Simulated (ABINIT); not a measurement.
Related calculations, starting from Te2Mo (P6_3/mmc).

```
Te Mo
1.0
     3.51820    0.00000    0.00000
    -1.75910    3.04685    0.00000
     0.00000    0.00000   13.97360
Te Mo
4 2
Direct
  0.33333 0.66667 0.62100
  0.66667 0.33333 0.12100
  0.33333 0.66667 0.87900
  0.66667 0.33333 0.37900
  0.33333 0.66667 0.25000
  0.66667 0.33333 0.75000
```

The cell and positions come from the Crystallography Open Database and are kept as given unless a step says otherwise. Spin-orbit coupling is left out unless a run names it.

Binding of the lowest exciton below the direct gap on several meshes. The term is the screened Coulomb energy of one cell of the mesh. Program: ABINIT 10.8.3.

```csv
run,mesh cell's Coulomb term (eV),binding (eV)
12×12×4,0.0454,0.045
9×9×2,0.06929,0.070
6×6×1,0.1144,0.115
3×3×1,0.1816,0.200
```

Question: Fit the values against the mesh cell's Coulomb term by a straight line and predict the withheld run, 6×6×2 (mesh cell's Coulomb term = 0.0908). How good is the prediction?

Least squares: the means are x = 0.1027 and y = 0.107 eV; Σ(x − x̄)(y − ȳ) = 0.0122 and Σ(x − x̄)² = 0.01076, so the slope is 1.134.

binding: -0.009 +1.1340 x eV, with an r.m.s. residual of 0.003 eV. It predicts 0.094 eV; the run gave 0.085 eV, a miss of −0.009 eV, 6 % of the range of the series. The prediction is good.

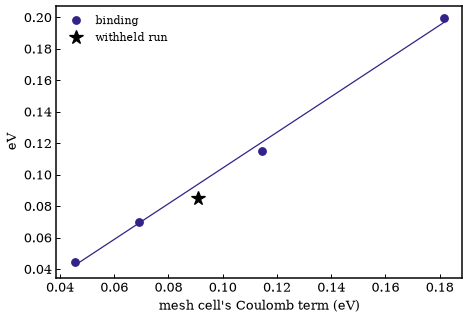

The fit and the withheld run.

The binding follows the mesh's own term while the mesh is too coarse to resolve the exciton, and levels off only beyond that, so no converged binding can be read from this line.

Limits: not at the basis limit; no spin-orbit coupling; coarse k mesh.

Wall times in the study that this comes from, which may hold more runs than are used here (ABINIT, PBE, Te2Mo, 6 atoms, cutoff 39 Ha), on shared hosts:

| run | k-mesh | bands | empty bands | screening cutoff | hardware | wall time |
| --- | --- | --- | --- | --- | --- | --- |
| SCF | 6×6×1 | – | – | – | 4 MPI ranks of Arm Neoverse V1 | 1.9 min |
| states at fixed density | 3×3×1 | 264 | – | – | 3 MPI ranks of Arm Neoverse V1 | 3.5 min |
| BSE | 3×3×1 | 64 | 2 | 3 Ha | 4 MPI ranks of Arm Neoverse V1 | 7.8 s |
| states at fixed density | 6×6×1 | 76 | – | – | 4 MPI ranks of Arm Neoverse V1 | 62 s |
| BSE | 6×6×1 | 64 | 2 | 3 Ha | 4 MPI ranks of Arm Neoverse V1 | 13 s |
| states at fixed density | 6×6×2 | 76 | – | – | 4 MPI ranks of Arm Neoverse V1 | 2 min |
| BSE | 6×6×2 | 64 | 2 | 3 Ha | 4 MPI ranks of Arm Neoverse V1 | 23 s |
| states at fixed density | 9×9×2 | 76 | – | – | 4 MPI ranks of Arm Neoverse V1 | 2.9 min |
| BSE | 9×9×2 | 64 | 2 | 3 Ha | 4 MPI ranks of Arm Neoverse V1 | 55 s |
| states at fixed density | 12×12×4 | 76 | – | – | 4 MPI ranks of Arm Neoverse V1 | 6.9 min |
| BSE | 12×12×4 | 64 | 2 | 3 Ha | 4 MPI ranks of Arm Neoverse V1 | 7.2 min |

Each time is that of one step. Some steps read the files of earlier runs, which need not all be listed here.

[Paths, hosts, dates, memory and timing lines, banners, echoed tables and standing remarks are left out of the program output.]

[Logs are printed without paths, hosts, clocks, repeated set-up lines and the standing remarks that a program may print on its own settings, such as how far it seeks lower states.]

[Runs of the session that timed out or met a known fault of the program may be left out.]

[Hosts, paths, dates, database ids (printed as entryN), source tags and the programs' standing remarks are cut or masked in the printed files.]

[G0W0 gaps are taken among the corrected bands and points alone; a level outside them can change the order at an edge.]

[Where the unnamed code stands beside ABINIT at settings called matched, ABINIT's density can come from a denser mesh and the files from another edition; pairs whose starting gaps differed by over 0.03 eV were left out, so agreement reads better than it is.]
